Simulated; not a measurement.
# C (Fd-3m): Ta_C, q = 0, part 2 of 2

Wanted: the geometry of Ta_C at charge 0 in C (Fd-3m), and the states that it brings. We take a cell of 128 host atoms with 1 C taken out and 1 Ta put in.

Plane-wave PAW DFT, PBEsol; relaxation and single points of a defect supercell.

So far: Starting point; Relaxing the atoms, PBEsol.

**3. Single point**

Level of this step: plane-wave PAW DFT, PBEsol; single point of a neutral defect supercell on the structure relaxed with PBEsol; PAW set soft_1.

Defect states can disperse in a cell of this size, so the energy is taken again at a 2×2×2 shifted mesh, on the relaxed structure. This run also reports how far each state near the gap is spread, and the spin density at the nuclei.

The sampling is now a 2×2×2 shifted mesh.

File q0_M1.point/input.yaml:

```yaml
crystal:
  checkpoint: "../q0_M1.relax.run"
  host: checkpoint
basis:
  ecutwfc: 420
  xc_grid: 2
hamiltonian:
  xc: pbesol
  pseudopotentials: { kind: paw, paw: { folder: soft_1 }, xc_functional: pbe }
kpoints:
  mp_grid: { grid: [2, 2, 2], shift: [0.5, 0.5, 0.5] }
magnetization:
  spin_polarized: true
  initial_magnetization: 1
  spin_locking: { lock_magnetization: hard }
scf:
  occupations: { method: fermi_dirac, width: 0.01 }
  max_iter: 100
output:
  forces: true
  eigenvalues: true
  charged_corrections:
    epsilon: 5.87
    static_epsilon: 5.87
    defect_position: [0.5, 0.5, 0.5]
  eigenstates: { localisation: true }
  populations: true
  efg: {}
  band_densities: [{ bands: [v1, v1] }, { bands: [c1, c1] }]
  write_density: true
  write_potential: true
  volumetric_format: npy
checkpoint:
  read: "../q0_M1.relax.run"
  write: "../q0_M1.point.run"
  compress: false
  write_wavefunctions: false
  write_every: 100000
```

On the command line:

```
$ dft run input.yaml --threads 4 --pin off --max-ram 7536MiB --backend cpu --events-out ev --progress --plain --runs-dir out
```

Numbers of over 12 decimals in the logs are rounded to 6 here.

Output:

```text
[...]
crystal.checkpoint: the structure is that of <dir>, a `relax` run, at its step 9: its result, under pbesol at a charge of 0 e; 128 atoms read, 0 with a starting moment; crystal.structure_sha256 for this input is
Ta: output.efg is read without spin–orbit coupling, which moves field gradients at and beside such atoms by some per cent and up to a factor of two; PAW files take it under magnetization.noncollinear and magnetization.spin_orbit
[...]
Crystal: 128 atoms, lattice volume = 718.100 Å³
Basis set: ecut = 420 eV, 14163 PW (Γ), exchange–correlation on 144×144×144 points (8 copies of the dense FFT grid, shifted against one another)
Bands: 389, of which v1, the nominal top of the filled ones, is band 261 counted from 1 (260 counted from 0)
Symmetry: 1 space group operations
[...]
k-points: 4 of 8 (time reversal used)
[...]
Starting moments: Σ|m| = 1 μB on 128 of 128 sites; this step starts from the density that it was given
[...]
iter 1 solved again at ethr=1.67e-5 eV; its pass at ethr=3.10e-3 eV (dr2=8.71e-2 eV) is discarded
[...]
SCF iter   8: F=-41120.040312 eV  HF=-41120.040312 eV  |F-HF|=2.33e-10  |Δ(HF+E_count)|=   4.68e-9  Δρ=2.80e-7 (↑2.80e-7 ↓1.93e-7)  dr2=8.96e-10  dr2_m=9.29e-11  M=1.000 μB ∫|m|=1.084 μB  ethr=2.61e-12  ⟨swp⟩=7.6  Hψ=13391  notcnv=0
SCF 1 converged in 8 iterations: F = -41120.040312 eV  dr2 = 8.96e-10
[...]
SCF converged after 8 iterations
Stability checked in part: among states of this total moment the steps that led to this state did not find it unstable. No probe was made; neither looks for a lower state of another moment (fixed_total_moment; see scf.lower_state_search)
Magnetization: 1.0000 μB (261.0000 up, 260.0000 down)
Absolute magnetization: 1.0844 μB (∫|ρ↑−ρ↓|, with the PAW one-centre terms)
[...]
Per-site moments (μB) at R_I (Å): [(5.304095961735302e-6, 0.634200), (-1.2002157138470931e-5, 0.633846), (5.8925035170456055e-5, 0.633759), [... 125 left out ...]
Free energy (F): -41120.040312 eV
[...]
Internal energy: -41120.038864 eV  (E = F + TS)
E sigma→0 (E₀):  -41120.039588 eV
Entropy (-TS):   -0.001448 eV (-0.011 meV/atom)
Fermi energy:    16.539360 (↑ 16.539360, ↓ 15.480168) eV
[...]
--- Forces (eV/Å), atoms counted from 1 ---
  atom   1  C      0.03265241     0.03304052     0.03216273
  atom   2  C     -0.03255614    -0.03210892    -0.03046992
  [... 51 atoms left out ...]
  atom  54  C     -0.30892234     0.03806035    -0.01745213
  [... 6 atoms left out ...]
  atom  61  C      0.28109665    -0.16990678    -0.09459521
  [... 16 atoms left out ...]
  atom  78  C      0.03470221    -0.29784149    -0.02328613
  [... 4 atoms left out ...]
  atom  83  C     -0.13943390    -0.14061631     0.27874623
  atom  84  C     -0.14533524    -0.15139228    -0.52665204
  atom  85  Ta     0.35499377     0.35982935     0.40924329
  atom  86  C     -0.03829108    -0.04316129    -0.21300185
  atom  87  C      0.18560467     0.18512143     0.06766826
  [... 5 atoms left out ...]
  atom  93  C      0.02338993    -0.06000314    -0.02958446
  [... 15 atoms left out ...]
  atom 109  C     -0.16913405     0.28092641    -0.09450232
  [... 19 atoms left out ...]
  max |Σ_I F_I| component: 2.05e-5 eV/Å
--- PAW observables at the nuclei: V_zz in 10²¹ V/m², potentials from the cell's mean, atoms counted from 1 ---
  [... 106 lines on atoms farther from the defect left out ...]
  atom  54  C  V_zz =    -5.020759   η = 0.0268   by run symmetry: allowed
            electrostatic potential = -421.704708 V   contact ρ = 859.858332 e/Å³   contact ρ_s (e/Å³): all electrons -0.056242, valence -0.068713
  [... 12 lines on atoms farther from the defect left out ...]
  atom  61  C  V_zz =    -0.480584   η = 0.1956   by run symmetry: allowed
[...]
atom  78  C  V_zz =    -5.014616   η = 0.0258   by run symmetry: allowed
[...]
atom  83  C  V_zz =    -0.393932   η = 0.2989   by run symmetry: allowed
[...]
atom  84  C  V_zz =    -4.988827   η = 0.1071   by run symmetry: allowed
[...]
atom  85  Ta V_zz =    -7.500889   η = 0.7697   by run symmetry: allowed
[...]
atom  86  C  V_zz =    -4.705935   η = 0.0621   by run symmetry: allowed
[...]
atom  87  C  V_zz =    -0.347649   η = 0.0775   by run symmetry: allowed
[...]
atom  93  C  V_zz =    -0.558994   η = 0.2108   by run symmetry: allowed
[...]
atom 109  C  V_zz =    -0.478782   η = 0.1929   by run symmetry: allowed
[...]
--- Band table (eV; the first three rows and the last of 8) ---
[...]
[... further k-points left out ...]
--- Löwdin populations: 128 sites ---
  site symbol       q [e]    m [muB]
     0      C      3.9872     0.0000
     1      C      3.9877    -0.0000
  [... 51 atoms left out ...]
    53      C      4.1594    -0.0134
  [... 6 atoms left out ...]
    60      C      3.9894     0.0077
  [... 16 atoms left out ...]
    77      C      4.1596    -0.0134
  [... 4 atoms left out ...]
    82      C      3.9908     0.0095
    83      C      4.1619    -0.0120
    84     Ta     12.1764     0.7894
    85      C      4.1712    -0.0141
    86      C      3.9879     0.0092
  [... 5 atoms left out ...]
    92      C      3.9899     0.0169
  [... 15 atoms left out ...]
   108      C      3.9893     0.0077
  [... 19 atoms left out ...]
  spilling = 0.003285 (of n_electrons = 521.000000)
--- Band densities, each state counted as filled ---
  window                                       electrons  max residual (eV)  cut levels
  bands: [v1, v1]                    1.000000 + 1.000000             1.6e-4           0
  bands: [c1, c1]                    1.000000 + 1.000000             3.7e-4           0
```

Wall time 5.7 min (4 threads of Arm Neoverse V1, shared host); peak memory 5.6 GiB.

Reading the cycles: dr2 is the Hartree energy of the density residual (eV), the measure of convergence; HF is the Harris–Foulkes estimate of the energy, which meets the free energy F at convergence.

Under PBEsol at a 2×2×2 shifted mesh the largest force component on this structure is 0.53 eV/Å, so it isn't at rest in these settings.

From eigenstates.tsv, first k-point; energies on the run's zero. The participation number counts the atoms that a state is spread over, of 128; bands count from 0.

| spin | band | energy (eV) | occupation | participation | largest share on | share |
| --- | --- | --- | --- | --- | --- | --- |
| down | 254 | 12.996 | 1.00 | 62.6 | C86 | 0.06 |
| down | 255 | 13.333 | 1.00 | 45.4 | C78 | 0.08 |
| down | 256 | 13.347 | 1.00 | 48.3 | C84 | 0.09 |
| down | 257 | 13.626 | 1.00 | 12.8 | C86 | 0.23 |
| down | 258 | 13.886 | 1.00 | 25.7 | Ta85 | 0.12 |
| down | 259 | 13.909 | 1.00 | 26.0 | Ta85 | 0.13 |
| down | 260 | 16.968 | 0.00 | 4.5 | Ta85 | 0.46 |
| down | 261 | 17.107 | 0.00 | 4.8 | Ta85 | 0.45 |
| down | 262 | 18.335 | 0.00 | 101.3 | Ta85 | 0.03 |
| down | 263 | 18.359 | 0.00 | 101.2 | Ta85 | 0.04 |
| down | 264 | 18.389 | 0.00 | 94.8 | Ta85 | 0.04 |
| up | 256 | 13.315 | 1.00 | 40.3 | C84 | 0.10 |
| up | 257 | 13.562 | 1.00 | 14.7 | C86 | 0.21 |
| up | 258 | 13.834 | 1.00 | 32.1 | Ta85 | 0.11 |
| up | 259 | 13.857 | 1.00 | 31.6 | Ta85 | 0.12 |
| up | 260 | 16.406 | 1.00 | 4.0 | Ta85 | 0.49 |
| up | 261 | 16.512 | 0.94 | 4.1 | Ta85 | 0.48 |
| up | 262 | 18.312 | 0.00 | 97.6 | Ta85 | 0.04 |
| up | 263 | 18.328 | 0.00 | 96.7 | Ta85 | 0.04 |
| up | 264 | 18.364 | 0.00 | 85.2 | Ta85 | 0.04 |
| up | 265 | 18.428 | 0.00 | 112.3 | C84 | 0.02 |
| up | 266 | 18.444 | 0.00 | 111.5 | C109 | 0.02 |

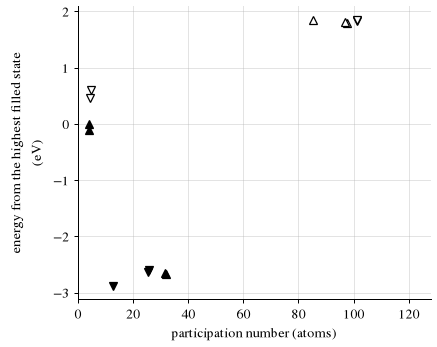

States next to the filling edge at the first k-point: energy against spread. Filled marks are occupied, open marks empty; triangles up and down are the spins.

Löwdin populations of the atoms near the centre, and their excess over far atoms of the same element, which can also hold differences between inequivalent host sites (the log counts sites from 0):

| atom | distance from the centre (Å) | electrons | excess |
| --- | --- | --- | --- |
| Ta85 | 0.06 | 12.176 | - |
| C86 | 1.84 | 4.171 | 0.183 |
| C84 | 1.88 | 4.162 | 0.174 |
| C78 | 1.90 | 4.160 | 0.172 |
| C54 | 1.90 | 4.159 | 0.172 |
| C87 | 2.55 | 3.988 | 0.000 |
| C83 | 2.55 | 3.991 | 0.003 |
| C61 | 2.57 | 3.989 | 0.002 |

The largest moments in the atoms' spheres: Ta85 0.25, C77 0.01, C53 0.01, C93 0.01, C117 0.01, C55 0.01 μB.

Isotropic hyperfine couplings from the contact spin densities (Fermi contact term with core polarisation, no dipolar part), the largest:

| atom | isotope | distance from the centre (Å) | contact spin density (e/Å³) | A (MHz) |
| --- | --- | --- | --- | --- |
| Ta85 | 181Ta | 0.06 | -1.03 | -82.6 |
| C77 | 13C | 2.59 | 0.235 | 39.2 |
| C53 | 13C | 2.59 | 0.234 | 38.9 |
| C93 | 13C | 2.58 | 0.232 | 38.6 |
| C117 | 13C | 2.58 | 0.230 | 38.3 |
| C79 | 13C | 2.59 | 0.217 | 36.1 |
| C55 | 13C | 2.59 | 0.217 | 36.1 |
| C91 | 13C | 2.58 | 0.209 | 34.8 |
| C115 | 13C | 2.58 | 0.209 | 34.8 |
| C87 | 13C | 2.55 | 0.124 | 20.7 |

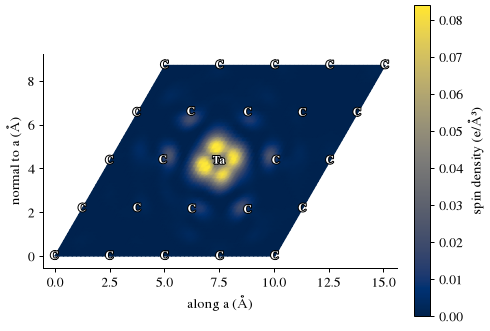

Spin density in the ac plane at fractional y = 0.500, through the centre, with atoms of C and Ta within 0.45 Å of it.

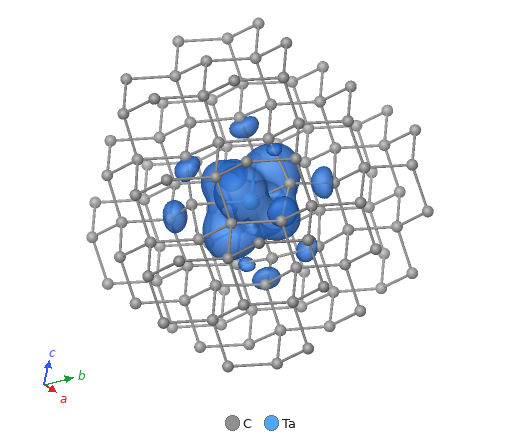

Surface of spin density = 0.012 e/Å³, which holds about 70 % of the integral of its size. Atoms within 5.5 Å of the centre are drawn.

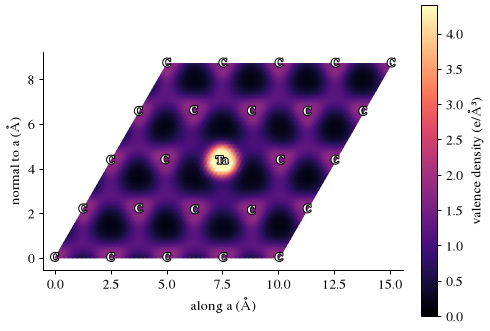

Valence density in the ac plane at fractional y = 0.500, through the centre, with atoms of C and Ta within 0.45 Å of it. It is the smooth field of the valence electrons, not physical close to the nuclei.

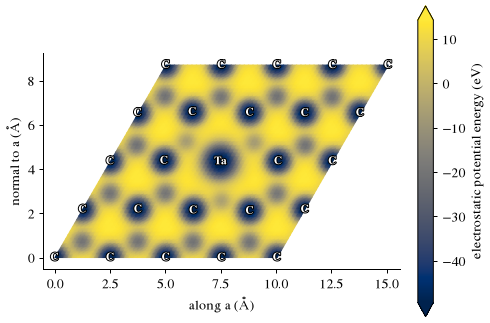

Electrostatic potential energy in the ac plane at fractional y = 0.500, through the centre, with atoms of C and Ta within 0.45 Å of it. With pseudopotentials it is smooth inside the atoms' cores, unlike the true potential.

**4. Summary of results**

```
charge                                                                 : 0
total moment                                                           : 1.00 μB, locked in the input
energy gained in the first finished relaxation of this state as set up : 22.95 eV, from the randomly displaced start
largest displacement from the ideal sites                              : 0.36 Å
neighbours of Ta85                                                     : C 1.88, C 1.88, C 1.88, C 1.90, C 2.51, C 2.54, C 2.54, C 2.57, C 2.57, C 2.57, C 2.57, C 2.59, C 2.60, C 2.60 Å
move of Ta85 off its site                                              : 0.06 Å
states at the filling edge                                             : highest filled above lowest empty
```

In words: At charge 0 the cell relaxes by 22.95 eV from its start (a figure that depends in part on that start) in its first finished relaxation; after the last one (PBEsol) atoms stand up to 0.36 Å from the ideal sites. place-levels (PBEsol) holds charge 0 at 1 μB, and puts (+1/0) at 2.22 eV and (0/−1) at 3.38 eV above the valence top, with a gap of 4.02 eV. The energy fell by 22.949 eV from the randomly displaced start; against the sites as typed, C54 ends farthest off, by 0.36 Å, once the mean shift is taken out. Under PBEsol at a 2×2×2 shifted mesh, the highest filled level lies above the lowest empty one, over k-points or spin channels, under a smearing of 0.01 eV. What this leaves open: PBEsol makes the gap too small and tends to spread out bound carriers; spin–orbit coupling, which can matter with heavy atoms, is left out; force components of up to 0.53 eV/Å remain in a run at the final settings.

[Logs are printed without paths, hosts, clocks, repeated set-up lines and the standing remarks that a program may print on its own settings, such as how far it seeks lower states.]

[Hosts, paths, dates, database ids (printed as entryN), source tags and the programs' standing remarks are cut or masked in the printed files.]

[A defect's name tells the site on which it was built; relaxed atoms can leave that site.]

[For some hosts the program warned that the k-mesh of the response run may be too coarse for force constants and the static dielectric constant; such warnings are not shown here.]
